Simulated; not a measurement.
# Polarisability and absorbance of two-dimensional SiO2 (model structure), part 2 of 2

Wanted: the polarisability per area and the absorbance of a SiO2 (model structure) sheet. The structure is a model built here, which may or may not match a known phase.

DFT, PBE, plane-wave PAW, default files, scalar-relativistic, independent-particle optical response without local fields.

So far: Set-up; Relaxation.

## 3. Ground state and bands

First the ground state: is it a metal or has it a gap?

This step: DFT, PBE, plane-wave PAW, default files, scalar-relativistic, ground state.

The cell differs from the one that the last finished run ended in (c 27.484 → 16.830 Å).

Contents of input.yaml:

```yaml
crystal:
  lattice:
    - [2.6982248279, 0.0, 0.0]
    - [1.349112414, 2.3367312461, 0.0]
    - [0.0, 0.0, 16.83]
  atoms:
    - { symbol: Si, position: [0.3333333333, 0.3333333333, 0.5] }
    - { symbol: O, position: [0.0, 0.0, 0.4455822578] }
    - { symbol: O, position: [0.6666666667, 0.6666666667, 0.5544177422] }
kpoints:
  mp_grid: { grid: [11, 11, 1] }
  band_path:
    path:
      - [0.0, 0.0, 0.0]
      - [0.0, -0.5, 0.0]
      - [0.33333333, -0.33333333, 0.0]
      - [0.0, 0.0, 0.0]
    npoints: 20
scf:
  occupations: { method: fermi_dirac, width: 0.05 }
  n_extra_bands: 7
hamiltonian:
  xc: pbe
  pseudopotentials: { kind: paw }
output:
  forces: true
  stress: true
  populations: true
  write_bands: true
  write_density: true
  write_potential: true
  elf: true
  volumetric_format: npy
```

Run with:

```sh
$ dft run input.yaml --threads 4 --pin off --max-ram 8192MiB --backend cpu --events-out ev --progress --plain --runs-dir out
```

Numbers of over 12 decimals in the logs are rounded to 6 here.

Output:

```text
[...]
Crystal: 3 atoms, lattice volume = 106.114 Å³
Basis set: ecut = 420 eV, 2103 PW (Γ), exchange–correlation on 40×40×240 points (8 copies of the dense FFT grid, shifted against one another)
Bands: 15, of which v1, the nominal top of the filled ones, is band 8 counted from 1 (7 counted from 0)
Symmetry: 12 space group operations
[...]
k-points: 16 of 121
[...]
SCF iter   1: F=—  HF=-1773.148523 eV  |F-HF|=—  |Δ(HF+E_count)|=         —  Δρ=1.94e-3  dr2=4.02e-3  ethr=1.77e-3  ⟨swp⟩=8.6  Hψ=1936  notcnv=0  defer=5
[...]
SCF iter   6: F=-1773.148535 eV  HF=-1773.148535 eV  |F-HF|=5.63e-9  |Δ(HF+E_count)|=   9.99e-7  Δρ=4.64e-6  dr2=1.15e-8  ethr=6.25e-10  ⟨swp⟩=20.1  Hψ=2450  notcnv=0
SCF 1 converged in 6 iterations: F = -1773.148535 eV  dr2 = 1.15e-8
[...]
NSCF: frozen V_eff on 61 k-points
WARN: The output density's exchange-correlation potential varies sharply where the density is thin. Do not read a vacuum level from v_tot or v_xc, or from such a field of the output density. On a cell that repeats whose density bears no net charge and no dipole along the vacuum's axis use v_es (v_loc + v_h of the components); under efield.dipole_correction with no amplitude use v_es + v_field, which holds any externa [...]
SCF converged after 6 iterations
Free energy (F): -1773.148535 eV
[...]
Internal energy: -1773.148535 eV  (E = F + TS)
E sigma→0 (E₀):  -1773.148535 eV
Fermi energy:    -1.619593 eV
[...]
--- Forces (eV/Å), atoms counted from 1 ---
  atom   1  Si    -0.00000000     0.00000000     0.00000000
  atom   2  O      0.00000000     0.00000000     0.00196016
  atom   3  O     -0.00000000    -0.00000000    -0.00196016
  max |Σ_I F_I| component: 9.25e-18 eV/Å
--- Stress (GPa, compression-positive) ---
        0.002698      -0.000000       0.000000
       -0.000000       0.002698       0.000000
        0.000000       0.000000      -0.005820
  P = ⅓ Tr σ = -0.0001 GPa (-0.001 kbar)
--- Band table (eV; the first three rows and the last of 16) ---
  k-point 0: bands = [... 4 lower, -6.9168, -5.8604, -5.8604, -5.5634, 1.6046, 3.3933, 3.8119, 3.8655, ... 3 higher]
  k-point 1: bands = [... 4 lower, -7.1279, -6.3088, -5.8394, -5.2787, 2.1090, 3.7111, 4.0339, 4.1869, ... 3 higher]
  k-point 2: bands = [... 4 lower, -7.5861, -7.1784, -5.8739, -5.0491, 3.1551, 4.3027, 4.6083, 5.0540, ... 3 higher]
  k-point 15: bands = [... 4 lower, -10.4670, -8.6663, -5.7553, -5.4708, 5.4441, 8.2440, 8.9267, 9.3039, ... 3 higher]
--- Löwdin populations: 3 sites ---
  site symbol       q [e]
     0     Si      2.3665
     1      O      6.7022
     2      O      6.7022
  spilling = 0.014311 (of n_electrons = 16.000000)
```

Wall time 2.8 s (4 threads of Intel Xeon Platinum 8375C at 2.90GHz (Ice Lake), shared host); peak memory 0.36 GiB; 7.4 s of CPU time.

This step gave:

```
free energy                  : -1773.1485 eV
Fermi energy                 : -1.620 eV
gap by band count            : 6.609 eV
electrons                    : 16
symmetry operations          : 12
gap on the k-mesh            : 6.609 eV
gap on the path              : 6.592 eV
least direct gap on the path : 7.168 eV
```

There is a gap, 6.59 eV on the path, so no carriers' term is needed.

The electronic bands at the labelled points (eV, zero at the Fermi level; v1 is the highest filled band, c1 the lowest empty one):

```tsv
point	v4	v3	v2	v1	c1	c2	c3	c4
Γ	-5.30	-4.24	-4.24	-3.94	3.22	5.01	5.43	5.49
M	-7.06	-4.99	-4.64	-4.17	4.68	7.08	9.36	11.18
K	-8.86	-7.26	-3.97	-3.97	7.20	10.51	10.64	10.64
Γ	-5.30	-4.24	-4.24	-3.94	3.22	5.01	5.43	5.49
```

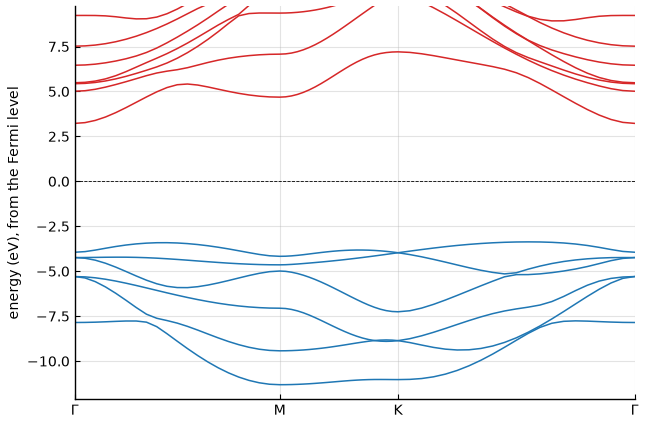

Electronic bands along the path; lines of filled and empty bands in two colours.

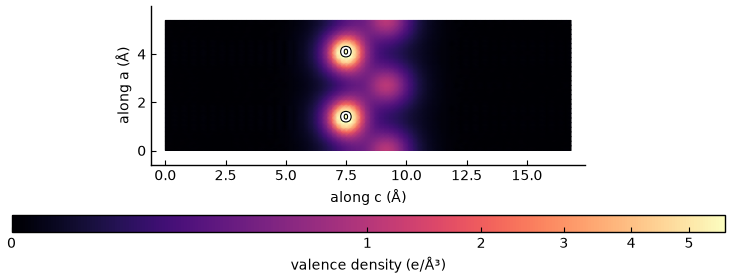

Valence density in the ca plane at fractional y = 0.000, with atoms of O within 0.2 Å of it. It is the smooth field of the valence electrons, not physical close to the nuclei. The map starts off the cell's origin, so that atoms lie inside it. The colour scale is stretched toward low values.

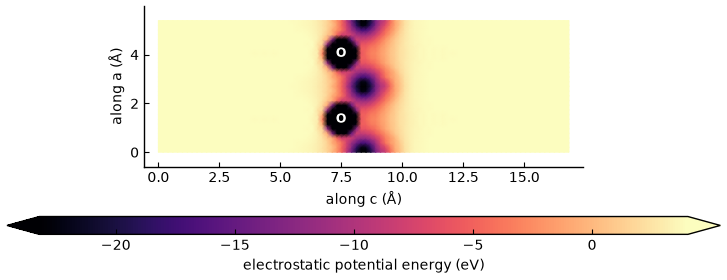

Electrostatic potential energy in the ca plane at fractional y = 0.000, with atoms of O within 0.2 Å of it. With pseudopotentials it is smooth inside the atoms' cores, unlike the true potential. The map starts off the cell's origin, so that atoms lie inside it.

## 4. Spectrum

With the density converged, the vertical transitions are summed over the zone.

This step: DFT, PBE, plane-wave PAW, default files, scalar-relativistic, independent-particle optical response without local fields.

input.yaml, the sections that differ from step 3:

```yaml
kpoints:
  mp_grid: { grid: [11, 11, 1] }
scf:
  occupations: { method: fixed }
output:
  optics:
    e_range: [0, 20]
    de: 0.05
    sigma: 0.1
    nscf_kmesh: { grid: [21, 21, 1] }
    bands: { spectra_wanted_up_to: 20 }
# crystal, hamiltonian: as in step 3
```

Output:

```text
[...]
Crystal: 3 atoms, lattice volume = 106.114 Å³
Basis set: ecut = 420 eV, 2103 PW (Γ)
Bands: 12, of which v1, the nominal top of the filled ones, is band 8 counted from 1 (7 counted from 0)
Symmetry: 12 space group operations
[...]
k-points: 16 of 121
[...]
SCF iter   1: F=—  HF=-1773.148468 eV  |F-HF|=—  |Δ(HF+E_count)|=         —  Δρ=1.89e-3  dr2=3.73e-3  ethr=1.77e-3  ⟨swp⟩=6.1  Hψ=1439  notcnv=0  defer=26
[...]
SCF iter   8: F=-1773.148576 eV  HF=-1773.148576 eV  |F-HF|=2.27e-12  |Δ(HF+E_count)|=  6.23e-11  Δρ=4.02e-8  dr2=1.56e-12  ethr=1.00e-12  ⟨swp⟩=13.9  Hψ=1342  notcnv=0
SCF 1 converged in 8 iterations: F = -1773.148576 eV  dr2 = 1.56e-12
[...]
output.optics: what the bands over the 36 summed would add to eps1, eps2 and the energy-loss function is held between a lower and an upper bound (8 Lanczos steps). eps1, eps2 and their loss function (loss_summed_bands) are given on every row as the summed bands alone make them. Along an axis, on a row where the two bounds hold the loss function to about 1 % of the greater of itself and 0.5 % of |1/eps|, its cell (loss_completed) is given, with the completed eps1 and eps2 that it is formed of (a cell that is left empty reads nan in the table and null in the record). The two bounds hold it so along every axis on all 401 rows up to 20.000 eV. [rest of the remark cut]
SCF converged after 8 iterations
Free energy (F): -1773.148576 eV
[...]
Internal energy: -1773.148576 eV  (E = F + TS)
E sigma→0 (E₀):  -1773.148576 eV
Fermi energy:    -5.003998 eV
[...]
--- Band table (eV; the first three rows and the last of 16) ---
  k-point 0: bands = [... 4 lower, -6.9168, -5.8603, -5.8603, -5.5633, 1.6052, 3.3943, 3.7928, 3.8668]
  k-point 1: bands = [... 4 lower, -7.1279, -6.3088, -5.8394, -5.2786, 2.1098, 3.7130, 4.0157, 4.1871]
  k-point 2: bands = [... 4 lower, -7.5861, -7.1783, -5.8738, -5.0491, 3.1559, 4.3051, 4.5990, 5.0455]
  k-point 15: bands = [... 4 lower, -10.4669, -8.6662, -5.7553, -5.4707, 5.4442, 8.2442, 8.9271, 9.3044]
```

It took 15 s on 4 threads; peak memory 0.7 GiB; 49 s of CPU time.

This step gave:

* static polarisability along x: 0.8619 Å
* onset (0.5 % absorbance, or the direct gap if higher): 7.393 eV
* strongest absorbance peak: 11.88 eV
* peak absorbance: 24.38 %
* least direct gap on the mesh: 7.169 eV
* bands summed: 36
* spectra valid up to: 25.91 eV
* program's estimate of the k-sum error in Im epsilon: 0.06 %
* electrons in the f-sum: 9.805

The absorbance of the free sheet, E ∥ x or y has structure finer than the step of the table below, so its rows give means over 1 eV, whole bins alone (the curve runs from 0 to 20 eV). Peaks (eV: height): 11.9: 24.3, 14.7: 14.2, 15.8: 15.6.

Table of absorbance of the free sheet, E ∥ x or y by photon energy; means over each step:

```tsv
photon energy (eV)	absorbance of the free sheet, E ∥ x or y (%)
6	0
7	0.155
8	2.62
9	3.68
10	4.76
11	9.22
12	18.4
13	11.5
14	11.7
15	12.8
16	14.5
17	11.9
18	9.11
19	6.88
```

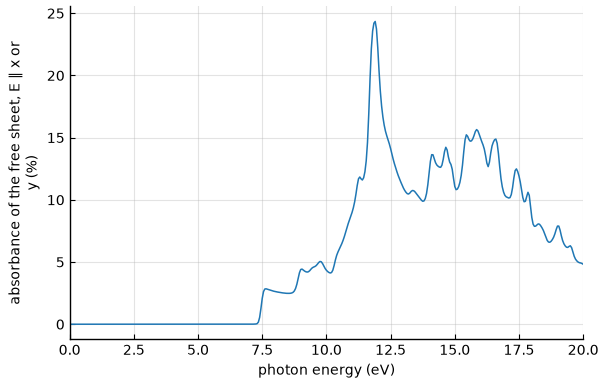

Absorbance of the free sheet, E ∥ x or y against photon energy.

The Im polarisability per area, E ∥ x or y has structure finer than the step of the table below, so its rows give means over 1 eV, whole bins alone (the curve runs from 0 to 20 eV). Peaks (eV: height): 11.9: 4.36, 15.8: 1.85.

Im polarisability per area, E ∥ x or y against photon energy; means over each step:

```tsv
photon energy (eV)	Im polarisability per area, E ∥ x or y (Å)
6	0
7	0.0333
8	0.531
9	0.665
10	0.787
11	1.46
12	3.04
13	1.58
14	1.49
15	1.55
16	1.68
17	1.27
18	0.883
19	0.614
```

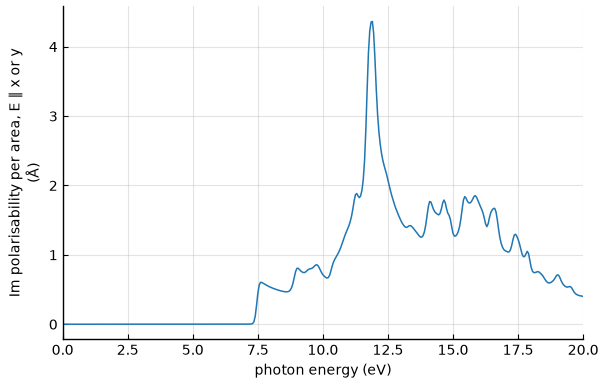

Im polarisability per area, E ∥ x or y, plotted against photon energy.

The Re polarisability per area, E ∥ x or y by photon energy:

```tsv
photon energy (eV)	Re polarisability per area, E ∥ x or y (Å)
0	0.862
2	0.884
4	0.963
6	1.16
8	1.43
10	1.49
12	-0.269
14	0.445
16	-0.573
18	-1.03
20	-0.697
```

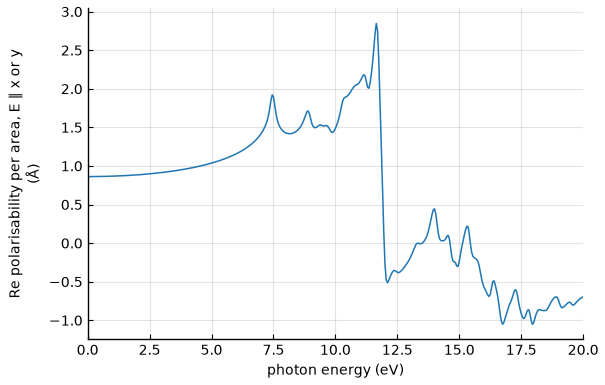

Re polarisability per area, E ∥ x or y against photon energy.

## 5. Static response with local fields

A static field by perturbation theory: the induced potential is included, and the Born charges come with it.

This step: DFT, PBE, plane-wave PAW, default files, scalar-relativistic, static field response by perturbation theory with local fields.

input.yaml, the sections that differ from step 4:

```yaml
crystal:
  lattice:
    - [2.6982248279, 0.0, 0.0]
    - [1.349112414, 2.3367312461, 0.0]
    - [0.0, 0.0, 16.83]
  atoms:
    - { symbol: Si, position: [0.3333333333, 0.3333333333, 0.5] }
    - { symbol: O, position: [0.0, 0.0, 0.4455822578] }
    - { symbol: O, position: [0.6666666667, 0.6666666667, 0.5544177422] }
  periodic: [true, true, false]
dielectric: {}
# kpoints, scf, hamiltonian: as in step 4
# output: removed
```

Output:

```text
[...]
Warning: crystal.symmetry: narrowed to the stabiliser of the run's FFT grids — unitary ops 12 → 6. A dielectric: run reduces its k-points by its symmetry operations and, unless it solves one direction alone, fills in the field directions that it does not solve by them, which is exact only for operations that map its FFT grids onto themselves: under any other, a row that it fills in would bear another direction's share of the grids' error, or an atom's Born charges a like atom's. Excluded: 6 operations. The run can therefore solve more perturbations, solve them on more k-points, or both, and cost more. [rest of the remark cut]
[...]
Crystal: 3 atoms, lattice volume = 173.157 Å³
Basis set: ecut = 420 eV, 3433 PW (Γ), exchange–correlation on 40×40×384 points (8 copies of the dense FFT grid, shifted against one another)
Bands: 12, of which v1, the nominal top of the filled ones, is band 8 counted from 1 (7 counted from 0)
Symmetry: 12 space group operations
k-points: 36 of 121 (irreducible under 2 space group operations, time reversal used)
[...]
SCF iter   1: F=—  HF=-1773.147844 eV  |F-HF|=—  |Δ(HF+E_count)|=         —  Δρ=1.42e-3  dr2=3.69e-3  ethr=1.77e-3  ⟨swp⟩=8.9  Hψ=3818  notcnv=0  defer=64
[...]
SCF iter   9: F=-1773.148708 eV  HF=-1773.148708 eV  |F-HF|=3.64e-12  |Δ(HF+E_count)|=  1.13e-10  Δρ=2.35e-8  dr2=5.07e-13  ethr=1.00e-12  ⟨swp⟩=21.8  Hψ=4615  notcnv=0
SCF 1 converged in 9 iterations: F = -1773.148708 eV  dr2 = 5.07e-13
[...]
DFPT response loops at Γ: preconditioner auto → none (the input reference at scf.mixing.eps_inf says where Resta's filter doesn't serve); β = 0.50; Broyden in place of MSR1
SCF converged after 9 iterations
Free energy (F): -1773.148708 eV
[...]
Internal energy: -1773.148708 eV  (E = F + TS)
E sigma→0 (E₀):  -1773.148708 eV
Fermi energy:    -8.981303 eV
[...]
--- Band table (eV; the first three rows and the last of 36) ---
  k-point 0: bands = [... 4 lower, -10.8944, -9.8377, -9.8377, -9.5406, -2.3726, -0.5910 (-0.5912°), -0.1869, -0.0807]
  k-point 1: bands = [... 4 lower, -11.1053, -10.2861, -9.8167, -9.2559, -1.8680, -0.2844 (-0.2853°), 0.1287, 0.1523]
  k-point 2: bands = [... 4 lower, -11.5635, -11.1557, -9.8513, -9.0264, -0.8217 (-0.8217°), 0.3094 (0.3088°), 0.6661, 1.0329]
  k-point 35: bands = [... 4 lower, -13.8607, -12.2911, -10.0339, -9.2591, 1.3196, 3.8364, 4.3384, 4.9158]
  ° read free of the cell's end (the report's vacuum.weakly_bound_levels)
--- Dielectric response (ions clamped): 2 representative field directions + reference, on 36 of 121 k-points (Σ response iterations 13) ---
  ε∞ (high-frequency dielectric tensor):
        1.378721     0.000000     0.000000
       -0.000000     1.378721     0.000000
       -0.000000     0.000000     1.099114
  α∞ (the layer's polarisability for a field applied outside it; Å, Gaussian; ε∞ is over the cell's 27.463 Å):
        0.827683     0.000000     0.000000
       -0.000000     0.827683     0.000000
       -0.000000     0.000000     0.216610
  Born effective charges Z* (e; rows j = field, columns β = displacement):
    site 0:
         4.02818   -0.00000   -0.00000
        -0.00000    4.02818    0.00000
        -0.00000    0.00000    0.82404
    site 1:
        -2.01409    0.00000    0.00000
         0.00000   -2.01409   -0.00000
         0.00000   -0.00000   -0.41202
    site 2:
        -2.01409    0.00000   -0.00000
         0.00000   -2.01409   -0.00000
        -0.00000   -0.00000   -0.41202
  Z* charge neutrality: 4.464e-5 e pre-enforcement
  k-mesh period / interband length: 29.7 Å / 1.19 Å = 24.87 at k = (0.0000, 0.0000, 0.0000), direct gap 7.168 eV — 14 or more, which is no proof of convergence; an axis of the mesh has one division: compare the results on two meshes, or along an axis of vacuum in a longer cell
```

Run time: 13 s. Hardware: 4 threads; peak memory 0.62 GiB.

Read-outs, printed or worked out from the files:

- static polarisability along x: 0.8277 Å

Polarisability per area with local fields (Å):

```
0.8277 0.0000 0.0000
0.0000 0.8277 0.0000
0.0000 0.0000 0.2166
```

Diagonal elements. Born, by row:

```tsv
atom	Z*xx (e)	Z*yy (e)	Z*zz (e)
Si1	4.028	4.028	0.824
O2	-2.014	-2.014	-0.412
O3	-2.014	-2.014	-0.412
```

The principal values of the polarisability per area with local fields are 0.2166, 0.8277 and 0.8277 Å.

## 6. What came out

| Property | Result |
| --- | --- |
| gap on the path | 6.59 eV |
| least direct gap on the path | 7.17 eV |
| static polarisability along x | 0.862 Å |
| onset (0.5 % absorbance, or the direct gap if higher) | 7.39 eV |
| strongest absorbance peak | 11.9 eV |
| peak absorbance | 24.4 % |
| static polarisability along x (static response with local fields) | 0.828 Å |

In words: At this level (PBE, independent particles) the SiO2 sheet has a static in-plane polarisability of 0.86 Å (0.83 Å with local fields) and absorbs 0.0 % of green light at normal incidence. The gap is indirect (6.59 eV), so absorption without phonons can begin only at the direct gap of 7.17 eV. In the base run the highest peak of the absorbance is 24.4 % of normally incident light, at 11.88 eV (E ∥ x, up to 20 eV). With local fields and the functional's kernel the static response is 0.828 against 0.862 for independent particles (-4 %). In the base spectrum excitons and phonon-assisted transitions are missing, and so are local fields; PBE gaps are as a rule too small, which pulls the onset down and the polarisability up. In the base run ε includes the program's bounded estimate of what the bands above those summed add. In the base run the cell is 16.8 Å high, and the in-plane polarisability is (ε − 1) times that height over 4π; a run in another cell uses its own height. Besides steps told in other documents, this task had 1 step that ran out of time; those not told in a step above aren't shown.

[Logs are printed without paths, hosts, clocks, repeated set-up lines and the standing remarks that a program may print on its own settings, such as how far it seeks lower states.]

[Hosts, paths, dates, database ids (printed as entryN), source tags and the programs' standing remarks are cut or masked in the printed files.]
